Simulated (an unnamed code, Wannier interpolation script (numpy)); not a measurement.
# CdAg: Hall response under strain

How sensitive is the Hall response of CdAg to the lattice?

Method: PBE, plane waves, spinors with spin–orbit coupling; Wannier interpolation on the unnamed code's states.

## Step 1: Starting point

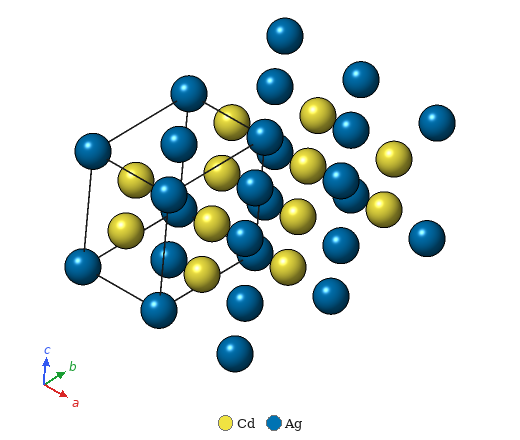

The starting structure, seen from a free direction (cadmium yellow, silver blue). 2×2×1 cells are drawn. This picture shows the conventional cell, with its axes. Some periodic images of atoms are drawn too.

Structure file:

```cif
data_structure
_symmetry_space_group_name_H-M 'P 1'
_symmetry_Int_Tables_number 1
_cell_length_a 2.9293
_cell_length_b 2.9293
_cell_length_c 4.6934
_cell_angle_alpha 90.000
_cell_angle_beta 90.000
_cell_angle_gamma 109.980
_cell_volume 37.85
loop_
_atom_site_label
_atom_site_type_symbol
_atom_site_fract_x
_atom_site_fract_y
_atom_site_fract_z
_atom_site_occupancy
Cd1 Cd 0.50000 0.50000 0.50000 1
Ag2 Ag 0.00000 0.00000 0.00000 1
```

The cell is taken from the Materials Project. The cell comes from a database of computed structures and need not be a phase that has been made.

## Step 2: SCF on spinors, the unnamed code

Without spin–orbit coupling the spin Hall conductivity of a non-magnetic crystal vanishes, so the run uses two-component states. It also sets the energy scale for the windows of the Wannier step. A path through the zone is solved too, as a test for the model.

File input.yaml:

```yaml
crystal:
  lattice:
    - [1.6806216, -2.39927887, 0.0]
    - [1.6806216, 2.39927887, 0.0]
    - [0.0, 0.0, 4.69335226]
  atoms:
    - { symbol: Cd, position: [0.5, 0.5, 0.5] }
    - { symbol: Ag, position: [0.0, 0.0, 0.0] }
kpoints:
  mp_grid: { grid: [8, 8, 5] }
  band_path:
    path:
      - [0.0, 0.0, 0.0]
      - [-0.5, 0.5, 0.0]
      - [-0.3726643698, 0.6273356302, 0.0]
      - [0.3726643698, 0.3726643698, 0.0]
      - [0.0, 0.0, 0.0]
      - [0.0, 0.0, 0.5]
    npoints: 15
scf:
  occupations: { method: fermi_dirac, width: 0.05 }
  n_extra_bands: 15
  max_iter: 120
hamiltonian:
  xc: pbe
magnetization:
  noncollinear: true
  spin_orbit: true
output:
  write_bands: true
  eigenvalues: true
checkpoint:
  write: ck
```

The run is started by

```sh
dft run input.yaml --threads 4 --pin off --max-ram 9216MiB --backend cpu --events-out ev --progress --plain --runs-dir out
```

Numbers of over 12 decimals in the logs are rounded to 6 here.

Log:

```text
scf.n_extra_bands = 15 over 39 filled bands (N_el = 39.0): the run solves 54 bands
Engine: dft, x86_64-unknown-linux-gnu
Pseudopotentials: kind: paw_fr
Pseudopotential: Cd, paw_fr, valence charge 20, recommended cutoff 420 eV (normal), Cd.paw#standard-fr
Pseudopotential: Ag, paw_fr, valence charge 19, recommended cutoff 420 eV (normal), Ag.paw#standard-fr
Functional definition: PBE
[...]
k-point 0: bands = [... 35 lower, 12.2475, 12.5207, 12.5207, 15.0671, 15.0671, 18.1090, 18.1090, 27.5011, ... 11 higher]
  k-point 1: bands = [... 35 lower, 12.2051, 12.4861, 12.4861, 13.3803, 13.3803, 20.3715, 20.3715, 27.9013, ... 11 higher]
  k-point 2: bands = [... 35 lower, 12.0264, 12.2083, 12.2083, 12.4503, 12.4503, 24.0671, 24.0671, 28.1008, ... 11 higher]
  k-point 62: bands = [... 35 lower, 13.0881, 16.7807, 16.7807, 17.4848, 17.4848, 18.7962, 18.7962, 19.4751, ... 11 higher]
[key lines of the parts left out:]
SCF converged after 8 iterations
Magnetization: |M| = 0.0000 μB,  M = (+0.0000, +0.0000, +0.0000) μB
Free energy (F): -15850.118512 eV
Fermi energy:    16.547121 eV
```

Run time: 5.2 s. Hardware: 4 threads of AMD EPYC 9R14 (Zen 4), shared host; peak memory 0.63 GiB; 20 s of CPU time.

Numbers from this step:

```yaml
fermi_energy: 16.55 eV
```

The run, held to time reversal, converged; its Fermi energy lies at 16.55 eV on this program's zero.

## Step 3: The Wannier set

The dense sums are done on a tight-binding model made from this coarse mesh. The frozen window covers the Fermi energy, where the model has to be best; the outer window reaches high to give the trial orbitals states to project on.

Trial orbitals: Cd 5s, Cd 5p, Cd 4d, Ag 5s, Ag 5p and Ag 4d (36 spinor functions). The windows are counted from the Fermi energy of the run before: outer to 35.0 eV above it, frozen to 3.0 eV.

input.yaml, the sections that differ from step 2:

```yaml
kpoints:
  mp_grid: { grid: [8, 8, 5] }
checkpoint:
  read: ck
output:
  wannier:
    kmesh: [5, 5, 3]
    projections:
      - { species: Cd, l: s, shell: 5 }
      - { species: Cd, l: p, shell: 5 }
      - { species: Cd, l: d, shell: 4 }
      - { species: Ag, l: s, shell: 5 }
      - { species: Ag, l: p, shell: 5 }
      - { species: Ag, l: d, shell: 4 }
    seedname: w
    disentanglement: { window: [6.26, 51.58], frozen_window: [6.26, 19.55] }
# crystal, scf, hamiltonian, magnetization: as in step 2
```

Log:

```text
Cd: the file doesn't list 5p, so it is added from the neutral free atom; the dataset's partial waves leave at most 1.4e-2 of an orbital's norm unspanned inside its sphere
Ag: the file doesn't list 5p, so it is added from the neutral free atom; the dataset's partial waves leave at most 1.1e-2 of an orbital's norm unspanned inside its sphere
[...]
Crystal: 2 atoms, lattice volume = 37.850 Å³
[...]
k-point 0: bands = [... 35 lower, 12.2474, 12.5206, 12.5206, 15.0671, 15.0671, 18.1090, 18.1090, 27.5011, ... 11 higher]
  k-point 1: bands = [... 35 lower, 12.2050, 12.4860, 12.4860, 13.3803, 13.3803, 20.3715, 20.3715, 27.9013, ... 11 higher]
  k-point 2: bands = [... 35 lower, 12.0263, 12.2082, 12.2082, 12.4501, 12.4501, 24.0671, 24.0671, 28.1008, ... 11 higher]
  k-point 62: bands = [... 35 lower, 13.0880, 16.7807, 16.7807, 17.4848, 17.4848, 18.7961, 18.7961, 19.4751, ... 11 higher]
[key lines of the parts left out:]
SCF converged after 3 iterations
Magnetization: |M| = 0.0000 μB,  M = (+0.0000, +0.0000, +0.0000) μB
Free energy (F): -15850.118512 eV
Fermi energy:    16.547105 eV
```

Elapsed: 15 s, on 4 threads; peak memory 0.83 GiB; 47 s of CPU time.

The run wrote the overlaps, projections and energies for the next step.

## Step 4: Berry-phase sums

Now the model is summed over the zone. Several meshes show the convergence; the finer ones use the symmetry of the state to skip equivalent points.

A script picks the subspace from the projections, lowers the spread by a short descent, and takes spin and orbital operators from the orthonormalised projections. Pairs of states closer than 0.02 eV are damped in the spin and orbital sums (the key broadening serves the optics alone). Meshes are rounded to multiples of the Wannier mesh, and the results are averaged over the point group, which imposes its zeros and equalities. The tops of the windows are set anew from the energies on the Wannier mesh. 

File berry.in:

```
seed = w
model = projections
fermi_energy = 16.54712
temperature = 300
threads = 4
electrons = 23
meshes = 20 20 12  45 45 27  65 65 39
reduce_mesh = true
outer_window = 6.26 50.10
frozen_window = 6.26 19.55
subspace_iterations = 15
spread_steps = 150
start = atomic
broadening = 0.2
bands_file = bands.tsv
path = 0 0 0  -0.5 0.5 0  -0.37266437 0.62733563 0  0.37266437 0.37266437 0  0 0 0  0 0 0.5
check_window = 1.5
```

The run is started by

```sh
python berry.py berry.in
```

Log:

```text
Wannier interpolation of Berry-phase quantities

 bands 90, functions 36, k-points 75 (5 5 3), neighbours 8
 states in the outer window: 64 to 72; frozen: 22 to 26
 subspace: Omega_I = 25.7349 A^2 after 15 iterations; least singular value of the projections 1.09e-01; spread descent 28 steps; share on the trial orbitals 0.9914
 total spread 41.7245 A^2
   n      centre (A)                     spread (A^2)
   1    1.6806    0.0000    2.3467     1.7223
   2    1.6806    0.0000    2.3467     1.7223
   3    1.6806    0.0000    2.3467     1.8410
   4    1.6806    0.0000    2.3467     1.8410
   5    1.6806    0.0000    2.3467     1.8918
   6    1.6806    0.0000    2.3467     1.8918
[...]
sums are averaged over 16 operations of the point group (8 with time reversal)
 Fermi level of the model for 23 electrons at 300 K: 16.2445 eV (-303 meV from the typed one)

 bands on the path within 1.5 eV of the Fermi level: miss against the run's own, r.m.s. 68.4 meV, largest 172 meV (294 levels)
 model ready after 8 s

 anomalous Hall conductivity at the Fermi level (S/cm)
   mesh            T = 0: yz          zx          xy    |  T: yz          zx          xy       seconds   points summed
   20   20   12          0.0         0.0         0.0  |         0.0         0.0         0.0       2.3      4800
   45   45   27          0.0         0.0         0.0  |         0.0         0.0         0.0       4.3      9375
   65   65   39          0.0         0.0         0.0  |         0.0         0.0         0.0      11.4     25725
 mesh 20 20 12: spin Hall z:xy x:yz y:zx      43.4      35.8      38.6; orbital    -373.9    -402.1    -105.7; Nernst   0.000   0.000   0.000
 mesh 45 45 27: spin Hall z:xy x:yz y:zx      42.3      39.9      45.6; orbital    -364.1    -394.9     -48.2; Nernst   0.000   0.000   0.000
 mesh 65 65 39: spin Hall z:xy x:yz y:zx      34.1      50.5      64.3; orbital    -377.6    -395.0    -113.2; Nernst   0.000   0.000   0.000
 largest part removed by the averaging on the shifted mesh 20 20 12 (noise of model and mesh): ahc 0, shc 2, ohc 265

 at the Fermi level, T = 300 K: states below 23.002, density of states 0.520 /eV a cell
[...]
plasma energies xx yy zz (eV):    8.506    8.997    8.606
[...]
spin Hall conductivity ((hbar/e) S/cm); rows current, columns field
   x         0.0        0.0        0.0
             0.0        0.0       50.5
             0.0      -54.0        0.0
   y         0.0        0.0      -62.4
             0.0        0.0        0.0
            64.3        0.0        0.0
   z         0.0       34.1        0.0
           -34.2        0.0        0.0
             0.0        0.0        0.0
 orbital (atom-centred) Hall conductivity ((hbar/e) S/cm); rows current, columns field
   x         0.0        0.0        0.0
             0.0        0.0     -395.0
             0.0      284.1        0.0
   y         0.0        0.0      413.3
             0.0        0.0        0.0
          -113.2        0.0        0.0
   z         0.0     -377.6        0.0
           463.1        0.0        0.0
             0.0        0.0        0.0
[...]
done after 26 s
```

Elapsed: 26 s, on 4 threads; peak memory 0.42 GiB.

The model misses the run's bands near the Fermi energy by more than 50 meV r.m.s. or 400 meV, so its sums are not taken as properties.

Read from the output:

```
least singular value of the projections            : 0.1089
miss along the path near the Fermi energy, r.m.s.  : 0.06839 eV
miss along the path near the Fermi energy, largest : 0.1716 eV
```

## Step 5: SCF on spinors, the unnamed code

The cell is changed (volume strain +0.030, counted from the unstrained cell), and the chain is run anew.

The cell differs from the one that the last finished run ended in (a 2.929 → 2.958 Å, b 2.929 → 2.958 Å, c 4.693 → 4.740 Å).

input.yaml, the sections that differ from step 3:

```yaml
crystal:
  lattice:
    - [1.6972625, -2.42303565, 0.0]
    - [1.6972625, 2.42303565, 0.0]
    - [0.0, 0.0, 4.73982412]
  atoms:
    - { symbol: Cd, position: [0.5, 0.5, 0.5] }
    - { symbol: Ag, position: [0.0, 0.0, 0.0] }
kpoints:
  mp_grid: { grid: [8, 8, 5] }
  band_path:
    path:
      - [0.0, 0.0, 0.0]
      - [-0.5, 0.5, 0.0]
      - [-0.37266437, 0.62733563, 0.0]
      - [0.37266437, 0.37266437, 0.0]
      - [0.0, 0.0, 0.0]
      - [0.0, 0.0, 0.5]
    npoints: 15
output:
  write_bands: true
  eigenvalues: true
checkpoint:
  write: ck
# scf, hamiltonian, magnetization: as in step 3
```

The run is started by

```sh
dft run input.yaml --threads 4 --pin off --max-ram 9216MiB --backend cpu --events-out ev --progress --plain --runs-dir out
```

Log:

```text
[...]
Crystal: 2 atoms, lattice volume = 38.985 Å³
Basis set: ecut = 420 eV, 767 PW (Γ)
Bands: 54, of which v1, the nominal top of the filled ones, is band 39 counted from 1 (38 counted from 0)
Symmetry: 8 space group operations + 8 with time reversal
[...]
k-points: 63 of 320
Projection manifold: j_resolved (fully-relativistic pseudo-atomic orbitals)
[...]
k-point 0: bands = [... 35 lower, 11.6866, 11.9566, 11.9566, 14.5444, 14.5444, 17.3764, 17.3764, 26.7414, ... 11 higher]
  k-point 1: bands = [... 35 lower, 11.6499, 11.9257, 11.9257, 12.8542, 12.8542, 19.6349, 19.6349, 27.1500, ... 11 higher]
  k-point 2: bands = [... 35 lower, 11.4828, 11.6606, 11.6606, 11.8926, 11.8926, 23.2800, 23.2800, 27.2716, ... 11 higher]
  k-point 62: bands = [... 35 lower, 12.4907, 16.1817, 16.1817, 16.7799, 16.7799, 18.1623, 18.1623, 18.7591, ... 11 higher]
[key lines of the parts left out:]
SCF converged after 9 iterations
Magnetization: |M| = 0.0000 μB,  M = (+0.0000, +0.0000, +0.0000) μB
Free energy (F): -15850.126398 eV
Fermi energy:    15.930739 eV
```

Elapsed: 5.4 s, on 4 threads; peak memory 0.64 GiB; 20 s of CPU time.

This step gave:

```
Fermi energy : 15.93 eV
```

The run, held to time reversal, converged; its Fermi energy lies at 15.93 eV on this program's zero.

## Step 6: The Wannier set

The Wannier step is made anew for this run.

Trial orbitals: Cd 5s, Cd 5p, Cd 4d, Ag 5s, Ag 5p and Ag 4d (36 spinor functions). The windows are counted from the Fermi energy of the run before: outer to 34.4 eV above it, frozen to 3.0 eV.

input.yaml, the sections that differ from step 5:

```yaml
kpoints:
  mp_grid: { grid: [8, 8, 5] }
checkpoint:
  read: ck
output:
  wannier:
    kmesh: [5, 5, 3]
    projections:
      - { species: Cd, l: s, shell: 5 }
      - { species: Cd, l: p, shell: 5 }
      - { species: Cd, l: d, shell: 4 }
      - { species: Ag, l: s, shell: 5 }
      - { species: Ag, l: p, shell: 5 }
      - { species: Ag, l: d, shell: 4 }
    seedname: w
    disentanglement: { window: [5.77, 50.28], frozen_window: [5.77, 18.93] }
# crystal, scf, hamiltonian, magnetization: as in step 5
```

Log:

```text
[...]
Crystal: 2 atoms, lattice volume = 38.985 Å³
Basis set: ecut = 420 eV, 767 PW (Γ)
Bands: 54, of which v1, the nominal top of the filled ones, is band 39 counted from 1 (38 counted from 0)
Symmetry: 8 space group operations + 8 with time reversal
[...]
k-points: 63 of 320
Projection manifold: j_resolved (fully-relativistic pseudo-atomic orbitals)
[...]
k-point 0: bands = [... 35 lower, 11.6867, 11.9566, 11.9566, 14.5443, 14.5443, 17.3764, 17.3764, 26.7414, ... 11 higher]
  k-point 1: bands = [... 35 lower, 11.6499, 11.9257, 11.9257, 12.8542, 12.8542, 19.6349, 19.6349, 27.1499, ... 11 higher]
  k-point 2: bands = [... 35 lower, 11.4829, 11.6606, 11.6606, 11.8927, 11.8927, 23.2801, 23.2801, 27.2716, ... 11 higher]
  k-point 62: bands = [... 35 lower, 12.4907, 16.1817, 16.1817, 16.7799, 16.7799, 18.1623, 18.1623, 18.7591, ... 11 higher]
[key lines of the parts left out:]
SCF converged after 3 iterations
Magnetization: |M| = 0.0000 μB,  M = (+0.0000, +0.0000, +0.0000) μB
Free energy (F): -15850.126398 eV
Fermi energy:    15.930739 eV
```

Run time: 15 s. Hardware: 4 threads; peak memory 0.82 GiB; 48 s of CPU time.

The run wrote the overlaps, projections and energies for the next step.

## Step 7: Berry-phase sums

The script again builds its own model from the overlaps and sums it.

File berry.in:

```
seed = w
model = projections
fermi_energy = 15.93074
temperature = 300
threads = 4
electrons = 23
meshes = 20 20 12  45 45 27  65 65 39
reduce_mesh = true
outer_window = 5.77 48.88
frozen_window = 5.77 18.93
subspace_iterations = 15
spread_steps = 150
start = atomic
l_leaves_out = 2 5  # p shells of the metals
broadening = 0.1
bands_file = bands.tsv
path = 0 0 0  -0.5 0.5 0  -0.37266437 0.62733563 0  0.37266437 0.37266437 0  0 0 0  0 0 0.5
check_window = 1.5
```

The run is started by

```sh
python berry.py berry.in
```

Log:

```text
Wannier interpolation of Berry-phase quantities

 bands 90, functions 36, k-points 75 (5 5 3), neighbours 8
 states in the outer window: 64 to 72; frozen: 22 to 26
 subspace: Omega_I = 25.9981 A^2 after 15 iterations; least singular value of the projections 1.13e-01; spread descent 28 steps; share on the trial orbitals 0.9915
 total spread 42.1673 A^2
   n      centre (A)                     spread (A^2)
   1    1.6973    0.0000    2.3699     1.7420
   2    1.6973    0.0000    2.3699     1.7420
   3    1.6973    0.0000    2.3699     1.8608
   4    1.6973    0.0000    2.3699     1.8608
   5    1.6973    0.0000    2.3699     1.9184
   6    1.6973    0.0000    2.3699     1.9184
[...]
sums are averaged over 16 operations of the point group (8 with time reversal)
 Fermi level of the model for 23 electrons at 300 K: 15.6315 eV (-299 meV from the typed one)

 bands on the path within 1.5 eV of the Fermi level: miss against the run's own, r.m.s. 65.6 meV, largest 161 meV (296 levels)
 model ready after 8 s

 anomalous Hall conductivity at the Fermi level (S/cm)
   mesh            T = 0: yz          zx          xy    |  T: yz          zx          xy       seconds   points summed
   20   20   12          0.0         0.0         0.0  |         0.0         0.0         0.0       2.3      4800
   45   45   27          0.0         0.0         0.0  |         0.0         0.0         0.0       4.3      9375
   65   65   39          0.0         0.0         0.0  |         0.0         0.0         0.0      11.7     25725
 mesh 20 20 12: spin Hall z:xy x:yz y:zx      40.0      35.9      39.3; orbital      37.2     -43.5     218.5; Nernst   0.000   0.000   0.000
 mesh 45 45 27: spin Hall z:xy x:yz y:zx      37.4      39.4      45.4; orbital      37.4     -36.5     241.0; Nernst   0.000   0.000   0.000
 mesh 65 65 39: spin Hall z:xy x:yz y:zx      28.3      54.0      71.7; orbital      40.4     -35.4     232.3; Nernst   0.000   0.000   0.000
 largest part removed by the averaging on the shifted mesh 20 20 12 (noise of model and mesh): ahc 0, shc 2, ohc 48

 at the Fermi level, T = 300 K: states below 23.002, density of states 0.539 /eV a cell
[...]
plasma energies xx yy zz (eV):    8.466    9.015    8.531
[...]
spin Hall conductivity ((hbar/e) S/cm); rows current, columns field
   x         0.0        0.0        0.0
             0.0        0.0       54.0
             0.0      -57.8        0.0
   y         0.0        0.0      -69.5
             0.0        0.0        0.0
            71.7        0.0        0.0
   z         0.0       28.3        0.0
           -28.3        0.0        0.0
             0.0        0.0        0.0
 orbital (atom-centred) Hall conductivity ((hbar/e) S/cm); rows current, columns field
   x         0.0        0.0        0.0
             0.0        0.0      -35.4
             0.0     -167.8        0.0
   y         0.0        0.0        8.8
             0.0        0.0        0.0
           232.3        0.0        0.0
   z         0.0       40.4        0.0
             8.9        0.0        0.0
             0.0        0.0        0.0
[...]
done after 26 s
```

It took 27 s on 4 threads; peak memory 0.42 GiB.

The model misses the run's bands near the Fermi energy by more than 50 meV r.m.s. or 400 meV, so its sums are not taken as properties.

Read from the output:

```yaml
least_singular_value_of_the_projections: 0.1128
miss_along_the_path_near_the_fermi_energy_r_m_s: 0.06558 eV
miss_along_the_path_near_the_fermi_energy_largest: 0.1608 eV
```

## Step 8: Self-consistent run, the unnamed code

The cell is changed (axial strain +0.040, counted from the unstrained cell), and the chain is run anew.

The cell differs from the one that the last finished run ended in (a 2.958 → 2.872 Å, b 2.958 → 2.872 Å, c 4.740 → 4.881 Å).

input.yaml, the sections that differ from step 6:

```yaml
crystal:
  lattice:
    - [1.64798506, -2.3526865, 0.0]
    - [1.64798506, 2.3526865, 0.0]
    - [0.0, 0.0, 4.88108635]
  atoms:
    - { symbol: Cd, position: [0.5, 0.5, 0.5] }
    - { symbol: Ag, position: [0.0, 0.0, 0.0] }
kpoints:
  mp_grid: { grid: [8, 8, 5] }
  band_path:
    path:
      - [0.0, 0.0, 0.0]
      - [-0.5, 0.5, 0.0]
      - [-0.3726643687, 0.6273356313, 0.0]
      - [0.3726643687, 0.3726643687, 0.0]
      - [0.0, 0.0, 0.0]
      - [0.0, 0.0, 0.5]
    npoints: 15
output:
  write_bands: true
  eigenvalues: true
checkpoint:
  write: ck
# scf, hamiltonian, magnetization: as in step 6
```

The run is started by

```sh
dft run input.yaml --threads 4 --pin off --max-ram 9216MiB --backend cpu --events-out ev --progress --plain --runs-dir out
```

Log:

```text
[...]
Crystal: 2 atoms, lattice volume = 37.850 Å³
Basis set: ecut = 420 eV, 751 PW (Γ)
Bands: 54, of which v1, the nominal top of the filled ones, is band 39 counted from 1 (38 counted from 0)
Symmetry: 8 space group operations + 8 with time reversal
[...]
k-points: 63 of 320
Projection manifold: j_resolved (fully-relativistic pseudo-atomic orbitals)
[...]
k-point 0: bands = [... 35 lower, 12.3195, 12.6033, 12.6033, 14.6600, 14.6600, 17.3417, 17.3417, 28.1704, ... 11 higher]
  k-point 1: bands = [... 35 lower, 12.2813, 12.5823, 12.5823, 13.0756, 13.0756, 19.4872, 19.4872, 28.5058, ... 11 higher]
  k-point 2: bands = [... 35 lower, 12.1248, 12.2872, 12.2872, 12.5598, 12.5598, 22.9513, 22.9513, 26.7657, ... 11 higher]
  k-point 62: bands = [... 35 lower, 13.2520, 16.7307, 16.7307, 17.7805, 17.7805, 18.7241, 18.7241, 19.7655, ... 11 higher]
[key lines of the parts left out:]
SCF converged after 8 iterations
Magnetization: |M| = 0.0000 μB,  M = (+0.0000, +0.0000, +0.0000) μB
Free energy (F): -15850.096331 eV
Fermi energy:    16.322601 eV
```

The job ended after 5.3 s (4 threads; peak memory 0.64 GiB; 20 s of CPU time).

This step gave:

- Fermi energy: 16.32 eV

The run, held to time reversal, converged; its Fermi energy lies at 16.32 eV on this program's zero.

[end of part 1 of 2]

[Logs and program files are shortened in this print: banners, set-up blocks, solver, clock and traceback lines can be left out without a mark of their own.]

[Logs are printed without paths, hosts, clocks, repeated set-up lines and the standing remarks that a program may print on its own settings, such as how far it seeks lower states.]

[Hosts, paths, dates, database ids (printed as entryN), source tags and the programs' standing remarks are cut or masked in the printed files.]

[Where a cell is said to come from a database of computed structures, the database is the Materials Project.]

[Lattice constants of own cells that a recipe calls measured were typed without a cited source.]
